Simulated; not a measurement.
## Run report: B, band-structure calculation

- system: B (I4/mmm, 1 atom in the cell)
- method: DFT PBE, scalar-relativistic, plane waves, PAW, no spin polarisation

The structure was made by a generator, so it may or may not be a known phase. Figures and captions count atoms from 1; the log counts them from 0 in places.

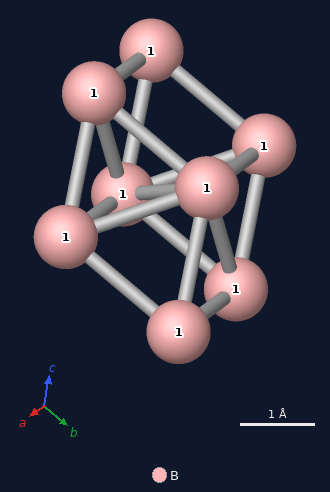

Figure 1. The input geometry (ball-and-stick view of the cell of the calculation, seen slightly off an axis; atoms are numbered from 1 in the order of the input). Near neighbours in the crystal (not all of them lie inside the picture): B has 12 B at 2.02 to 2.04 Å.

### Key numbers

```json
{"quantity": "outcome", "value": "converged"}
{"quantity": "space group (tolerance 0.01 Å)", "value": "I4/mmm (139)"}
{"quantity": "electrons treated", "value": "3"}
{"quantity": "free energy", "value": "−154.5589 eV"}
{"quantity": "Fermi energy", "value": "14.485 eV"}
{"quantity": "gap on the k-point mesh", "value": "none (metallic)"}
{"quantity": "pressure", "value": "0.01 GPa"}
{"quantity": "largest force (length of the vector)", "value": "under 0.001 eV/Å"}
{"quantity": "hardware", "value": "1 thread of Arm Neoverse N1, 16 GiB of memory available, shared host"}
{"quantity": "wall time", "value": "65 s"}
{"quantity": "peak memory", "value": "0.56 GiB"}
```

### Input
```yaml
crystal:
  lattice:
    - [-1.0181280322, 1.0181280322, 1.4197790072]
    - [1.0181280322, -1.0181280322, 1.4197790072]
    - [1.0181280322, 1.0181280322, -1.4197790072]
  atoms:
    - { symbol: B, position: [0.0, 0.0, 0.0] }
basis:
  ecutwfc: 420
kpoints:
  mp_grid: { grid: [38, 38, 38] }
  band_path:
    path:
      - [[0.0, 0.0, 0.0], [0.0, 0.0, 0.5], [0.25, 0.25, 0.25], [0.0, 0.5, 0.0], [0.0, 0.0, 0.0], [0.5, 0.5, -0.5], [0.37855924, 0.62144076, -0.37855924]]
      - [[-0.37855924, 0.37855924, 0.37855924], [0.0, 0.0, 0.0]]
      - [[0.0, 0.0, 0.5], [-0.25711848, 0.25711848, 0.5]]
      - [[0.5, 0.5, -0.25711848], [0.5, 0.5, -0.5]]
    npoints: 14
hamiltonian:
  xc: pbe
scf:
  occupations: { method: gaussian, width: 0.1 }
  n_extra_bands: 6
output:
  forces: true
  stress: true
  eigenvalues: true
  populations: true
  dos: { projected: true, de: 0.02, nscf_kmesh: { grid: [46, 46, 46] } }
  bader: true
  write_density: true
  write_potential: true
  elf: true
  volumetric_format: npy
```

Launch command:
```bash
dft run input.yaml --threads 1 --pin off --max-ram 2560MiB --backend cpu --events-out ev --progress --plain --runs-dir out
```

### Log
```
scf.n_extra_bands = 6 over 2 filled bands (N_el = 3.0): the run solves 8 bands
Engine: dft, aarch64-unknown-linux-gnu
Pseudopotentials: kind: paw
Pseudopotential: B, paw, valence charge 3, recommended cutoff 420 eV (normal), B.paw
Functional definition: PBE
  parameter kappa = 0.804
  parameter beta = 0.06672455060314922
  exchange = pbe_x(kappa = kappa, mu = beta*pi^2/3)
  correlation = pbe_c(beta = beta)
Crystal: 1 atoms, lattice volume = 5.887 Å³
Basis set: ecut = 420 eV, 113 PW (Γ), exchange–correlation on 30×30×30 points (8 copies of the dense FFT grid, shifted against one another)
Bands: 8, of which v1, the nominal top of the filled ones, is band 2 counted from 1 (1 counted from 0)
Symmetry: 16 space group operations
Space group: I4/mmm (ITA 139), of the structure as read, at distance tolerance 1.8e-5 Å
k-points: 3910 of 54872
Non-local potential: B, projectors of the file, l = 0: 2, l = 1: 2, l = 2: 1
PAW form: soft (Blöchl's): semilocal exchange-correlation on the pseudo side does not see the compensation charge
PAW one-centre angular grid: B, 110 points (default); XC on 64 Gauss nodes
Initial density: superposition of atomic densities (neutral atoms: chi_scale 0, normalization atom), corrected by the library's trained network
Initial wavefunctions: pseudopotential atomic-orbital guess
Functional: x = pbe(κ = 0.804, μ = 0.2195149727645171), c = pbe(β = 0.06672455060314922)
SCF iter   1: F=—  HF=-154.558865 eV  |F-HF|=—  |Δ(HF+E_count)|=         —  Δρ=3.46e-3  dr2=2.96e-4  ethr=1.77e-3  ⟨swp⟩=4.9  Hψ=201885  notcnv=0
preconditioner: auto → none  [metal: Δε(μ)=0.006 eV  Ē_g=31.647 eV  σ=0.100 eV  W_gap=0.03  n_scr=0 (ndim 8)  ℏωp=26.5 eV  f_vac=0.000  D(μ)=0.20/eV (n_scr^D=0)]
SCF iter   2: F=—  HF=-154.558866 eV  |F-HF|=—  |Δ(HF+E_count)|=   1.11e-6  Δρ=1.69e-3  dr2=6.59e-5  ethr=9.86e-6  ⟨swp⟩=1.0  Hψ=62560  notcnv=0
SCF iter   3: F=—  HF=-154.558885 eV  |F-HF|=—  |Δ(HF+E_count)|=   1.84e-5  Δρ=1.21e-4  dr2=4.67e-7  ethr=2.20e-6  ⟨swp⟩=1.0  Hψ=24596  notcnv=0
iter 4 did not close the SCF: its close was put off for the readings that it lacked (scf_convergence_deferred on its scf_iter line)
SCF iter   4: F=-154.558885 eV  HF=-154.558885 eV  |F-HF|=1.59e-8  |Δ(HF+E_count)|=   7.95e-8  Δρ=3.17e-5  dr2=3.45e-8  ethr=1.56e-8  ⟨swp⟩=1.0  Hψ=24596  notcnv=0
iter 5 did not close the SCF: its close was put off for the readings that it lacked (scf_convergence_deferred on its scf_iter line)
SCF iter   5: F=-154.558885 eV  HF=-154.558885 eV  |F-HF|=1.22e-12  |Δ(HF+E_count)|=   1.44e-8  Δρ=4.06e-7  dr2=4.33e-12  ethr=1.15e-9  ⟨swp⟩=1.5  Hψ=27256  notcnv=0
SCF iter   6: F=-154.558885 eV  HF=-154.558885 eV  |F-HF|=5.68e-14  |Δ(HF+E_count)|=  4.09e-12  Δρ=5.89e-8  dr2=3.78e-14  ethr=1.00e-12  ⟨swp⟩=5.2  Hψ=133777  notcnv=0
SCF 1 converged in 6 iterations: F = -154.558885 eV  dr2 = 3.78e-14
  greatest PAW one-centre occupation: 0.497 electrons in one spin orbital (limit 2), on the B atom at site 0 (counted from 0), in its partial waves of l = 0
NSCF: frozen V_eff on 130 k-points
NSCF: frozen V_eff on 6780 k-points
SCF converged after 6 iterations
Free energy (F): -154.558885 eV
Harris-Foulkes:  -154.558885 eV  (|F-HF|=5.68e-14)
Internal energy: -154.557908 eV  (E = F + TS)
E sigma→0 (E₀):  -154.558396 eV
Entropy (-TS):   -0.000976 eV (-0.976 meV/atom)
Fermi energy:    14.484716 eV
--- Per-component energies (eV) ---
  E_band       = 19.066476
  E_kinetic    = 48.807443
  E_local      = -0.372329  (includes V_loc(G=0)·N_el)
  E_nonlocal   = 11.277255
  E_hartree    = 0.252759
  E_xc         = -32.494354
  E_vxc        = -38.688856  (∫ρ·V_xc dr)
  E_paw        = -78.377511  (= ΣΔE_a)
  E_vpaw       = -2.462554  (= ΣTr[D̂ρ^β])
  E_aug_tail   = -0.000002  (compensation charges beyond the density's cutoff)
  E_ewald      = -103.651170
  E_smearing   = -0.000976  (= −TS)
  E_closure    = 0.000000  (closes the sum)
  Σ components = -154.558885   (vs F -154.558885, Δ=0.00e0)
--- Forces (eV/Å), atoms counted from 1 ---
  atom   1  B      0.00000000     0.00000000     0.00000000
  max |Σ_I F_I| component: 2.31e-33 eV/Å
--- Stress (GPa, compression-positive) ---
        0.002408      -0.000000       0.000000
       -0.000000       0.002408       0.000000
        0.000000       0.000000       0.019031
  P = ⅓ Tr σ = 0.0079 GPa (0.079 kbar)
--- Band table (eV; the first three rows and the last of 3910) ---
  k-point 0: bands = ["-4.7278", "30.4486", "30.4547", "30.4547", "46.8277", "46.8277", "47.0198", "50.6533"]
  k-point 1: bands = ["-4.6877", "30.3149", "30.3270", "30.4365", "46.0935", "47.0195", "47.1970", "51.4876"]
  k-point 2: bands = ["-4.5676", "29.9340", "29.9621", "30.3805", "44.6840", "47.5735", "47.7084", "53.1974"]
  k-point 3909: bands = ["7.4741", "14.5863", "20.2957", "20.2957", "30.2005", "34.3761", "65.2448", "67.9416"]
--- Löwdin populations: 1 site ---
  site symbol       q [e]
     0      B      2.9829
  spilling = 0.005716 (of n_electrons = 3.000000)
--- Bader charges: 1 site ---
  site symbol  charge [e]  shift [e]
     0      B      0.0000     0.0000
  estimated error of the sums over rays = 9.9e-7 e
```

### File bader_charges.tsv
```
# site	symbol	x_ang	y_ang	z_ang	partial_charge_e	electrons	volume_ang3	relative_density_drop	shared_charge_e	partial_wave_shift_e
# quadrature_error_electrons = 9.9e-7
0	B	0.0000	0.0000	0.0000	0.00000	5.00000	5.89	-	0.00000	0.00000
```

### File populations.tsv
```
# site	symbol	l	j	q
# orbitals = lowdin
# n_electrons = 3.000000
# spilling = 0.005716
0	B	0_2S	-	0.714516
0	B	1_2P	-	2.268335
```

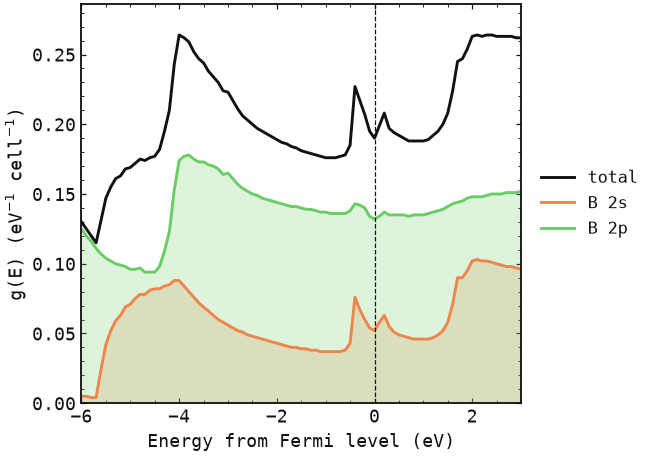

Figure 2. Density of states (projected on Löwdin-orthogonalised atomic shells), with energies from the Fermi level. There are states at the Fermi level: a metal at this level of theory.

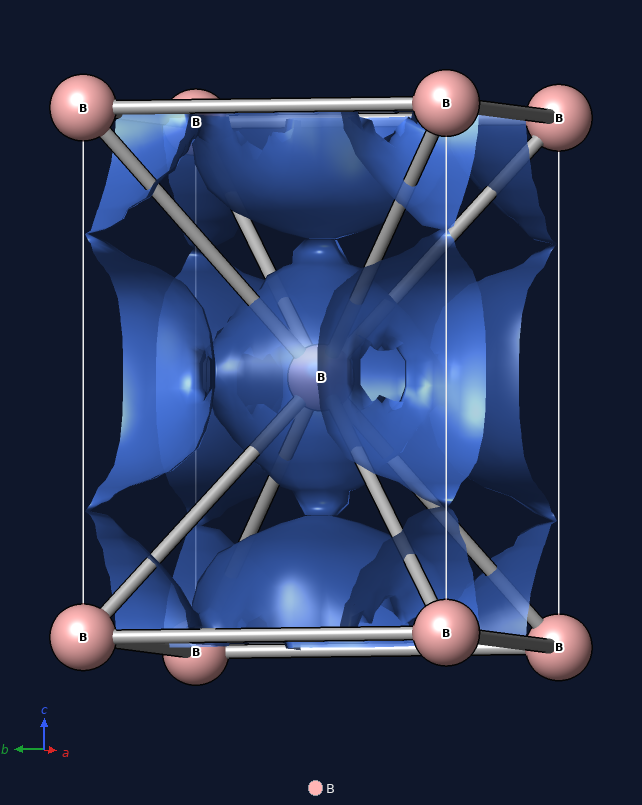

Figure 3. Isosurface of the ELF at 0.5 (blue), seen at an oblique angle. Core shells and regions of very low density are left out. Sticks mark near contacts. The outline is the cell set on symmetry axes. Values along the shortest contacts: B–B (2.02 Å): the ELF peaks at about 0.65 between the atoms. The fields are those of the smooth PAW valence density.

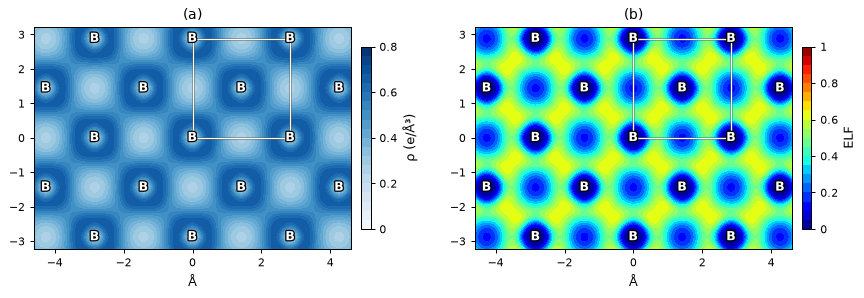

Figure 4. (a) valence electron density; (b) ELF on the (110) plane of the conventional cell. The section cuts through B sites. B–B (2.02 Å): the density is about 0.52 e/Å³ at the midpoint; the ELF peaks at about 0.65 between the atoms. Away from the nuclei the density in this plane falls to 0.26 e/Å³ at its lowest.
